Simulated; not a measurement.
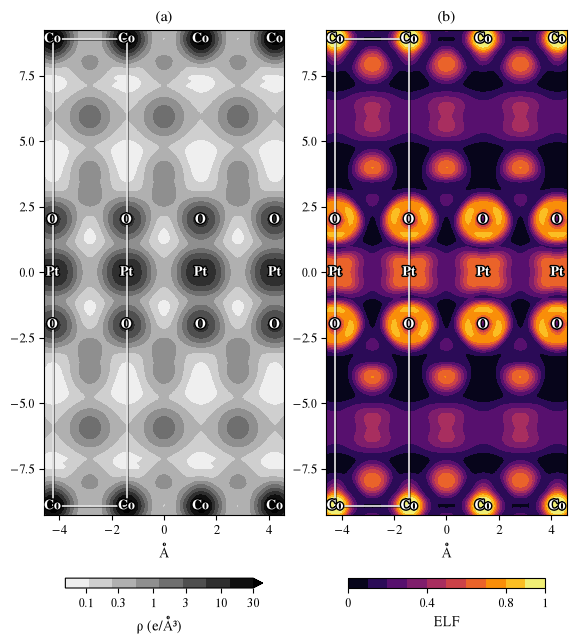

Figure 1: CoPtO2. (a) valence charge density (pseudo); (b) electron localisation function on the (100) plane of the conventional cell.

Space group R-3m; a structure from a database of computed crystals, not necessarily the ambient phase; computed pressure about −5 GPa in this cell; computed without spin polarisation.

The calculation used DFT PBEsol, scalar-relativistic, plane waves, PAW.

Core electrons are frozen (PAW), and the valence fields are smoothed inside the atomic spheres.

Question: Describe what can be read from this map.

Answer: Atoms in the plane: Co, Pt and O. Atoms just off the plane (Co, 0.8 Å away, Pt, 0.8 Å away and O, 0.8 Å away) can leave unmarked features too. Pt–O (2.00 Å): ρ at the midpoint is about 0.88 e/Å³; the ELF peaks at about 0.85 in the valence shell of O, 0.6 Å from its nucleus, and is about 0.20 at the midpoint. Between the atoms the lowest density in this plane is 0.05 e/Å³. The features right at Co and Pt lie inside the PAW spheres, where the map follows smoothed inner orbitals and isn't to be read closely.

The PBEsol single point behind this (4 atoms in its input) needed 28 s on one thread of Intel Xeon 6975P-C (Granite Rapids), with a peak memory of 0.75 GiB. Command: `dft run input.yaml --threads 1 --pin off --max-ram 2560MiB --backend cpu --events-out ev --progress --plain --runs-dir out`. The host was shared, so the time is rough. The program was a development build.
